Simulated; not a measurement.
WS2

Input

```
crystal:
  lattice:
    - [3.1462408358, 0.0, -0.0734647235]
    - [-1.5731204179, 2.7247244902, -0.0268899551]
    - [-0.2964668872, -0.2964668872, 12.6966546967]
  atoms:
    - { symbol: W, position: [0.3333333333, 0.6666666667, 0.25] }
    - { symbol: W, position: [0.6666666667, 0.3333333333, 0.75] }
    - { symbol: S, position: [0.3333333333, 0.6666666667, 0.626548732] }
    - { symbol: S, position: [0.6666666667, 0.3333333333, 0.126548732] }
    - { symbol: S, position: [0.3333333333, 0.6666666667, 0.873451268] }
    - { symbol: S, position: [0.6666666667, 0.3333333333, 0.373451268] }
basis:
  ecutwfc: 420
kpoints:
  mp_grid: { grid: [12, 12, 2] }
hamiltonian:
  xc: pbesol
  pseudopotentials: { kind: paw, paw: { folder: soft_1 } }
scf:
  occupations: { method: gaussian, width: 0.05 }
output:
  forces: true
  stress: true
  eigenvalues: true
  write_density: true
  write_potential: true
  elf: true
  volumetric_format: npy
relax:
  adjacent_minimum: "off"
  f_tol: 0.01
  max_steps: 30
```

Command:

```sh
dft run input.yaml --threads 2 --pin off --max-ram 4096MiB --backend cpu --events-out ev --progress --plain --runs-dir out
```

Below, planes, directions and counts refer to the conventional cell (a = 3.15 Å, b = 3.15 Å, c = 12.70 Å, α = 92.67°, β = 90.98°, γ = 119.98°).

The fields are those of the run's last geometry, not of the input's.

Space group P-1; a point of a scan over the structure, not its minimum; changed on purpose from its base cell (engineering shear strain xz -0.0467, engineering shear strain yz -0.0467); PAW files of the earlier set (soft_1).

All numbers below come from DFT PBEsol, scalar-relativistic, plane waves, PAW.

In a PAW calculation such maps are meaningful between the atoms, not at the nuclei.

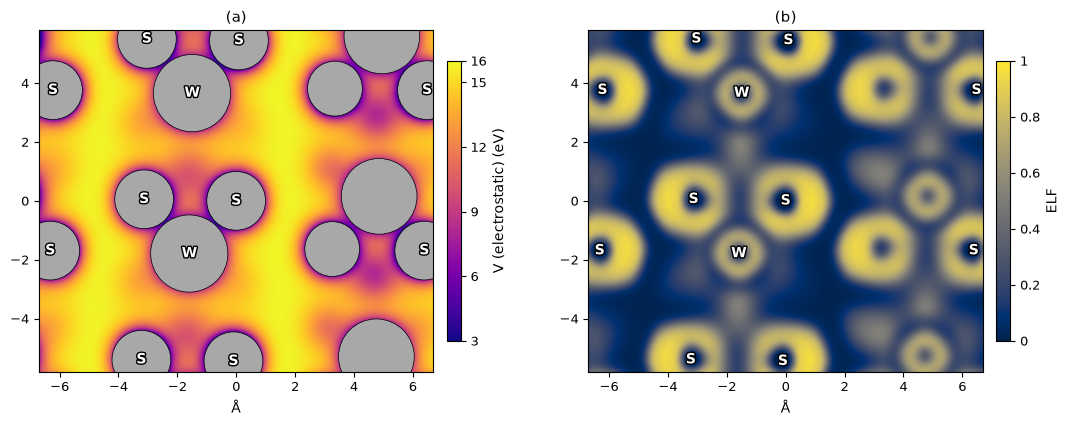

Figure 1. (a) electrostatic potential energy of an electron; (b) ELF on the (110) plane of the conventional cell. Grey discs cover the atomic cores in the potential map.

### Interpret the plot.

Atoms in the plane: W and S. Atoms just off the plane (W, 0.3 Å away and S, 0.4 Å away) can leave unmarked features too. W–S (2.40 Å): the ELF peaks at about 0.85 in the valence shell of S, 0.8 Å from its nucleus, and is about 0.50 at the midpoint. The features right at W lie inside the PAW spheres, where the map follows smoothed inner orbitals and isn't to be read closely. Outside the cores the potential energy rises away from the atoms and is highest about 2.0 Å from the nearest atoms; its zero is arbitrary.

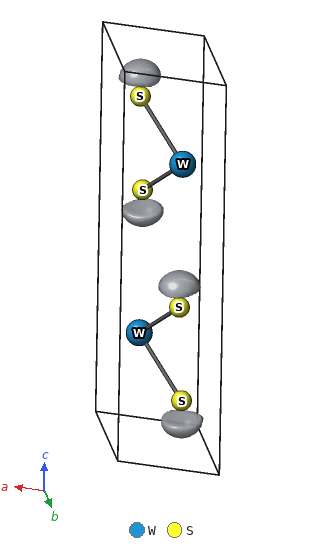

Figure 2. Isosurface of the electron localisation function at 0.9 (grey), seen at an oblique angle. Core shells and regions of very low density are left out. Sticks mark near contacts.

### Where are the electrons localised?

The ELF exceeds this value in four lobes on S, pointing away from the bonds (lone pairs), counted in one cell of 6 atoms. Regions shared between cells count once.

### Metal or insulator at this level of theory?

It is gapped, with a Kohn–Sham gap of 1.1 eV on the k-point mesh, an upper bound to the gap of this method.

The PBEsol relaxation behind this (6 atoms in its input) took 3.2 min of wall time on 2 threads of Arm Neoverse N1, with a peak memory of 0.63 GiB. The host was shared, and the program was a development build.
